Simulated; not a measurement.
# Structure of La

La (space group R3̄m, No. 166), with a = 5.741 Å and c = 14.477 Å. Cell and atoms were relaxed with PBEsol.

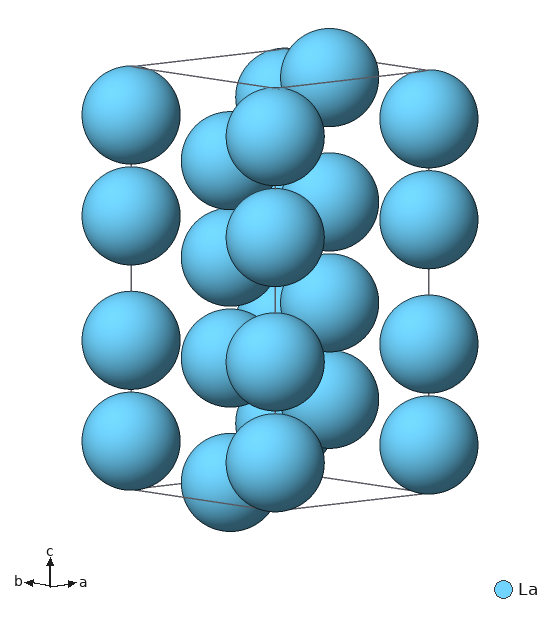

Balls are drawn so that nearest neighbours touch.

Of the 12 La atoms in the cell, 6 have ten La neighbours, seven at 3.36–3.59 Å and three at 3.84 Å. The other 6 have 11 La neighbours, 3.30–3.84 Å away.

The conventional cell holds 12 formula units in 413.3 Å³, which makes a density of 6.70 g/cm³. Whether La takes this structure at room conditions isn't tested here.

The underlying crystal structure is not the ambient form of La, or its cell was measured under non-ambient conditions.

Measured cost: 25 s on 4 threads of Arm Neoverse V2, shared host (cell relaxation, PBEsol, La, 4 atoms, k-mesh 9×9×9, cutoff 420 eV).
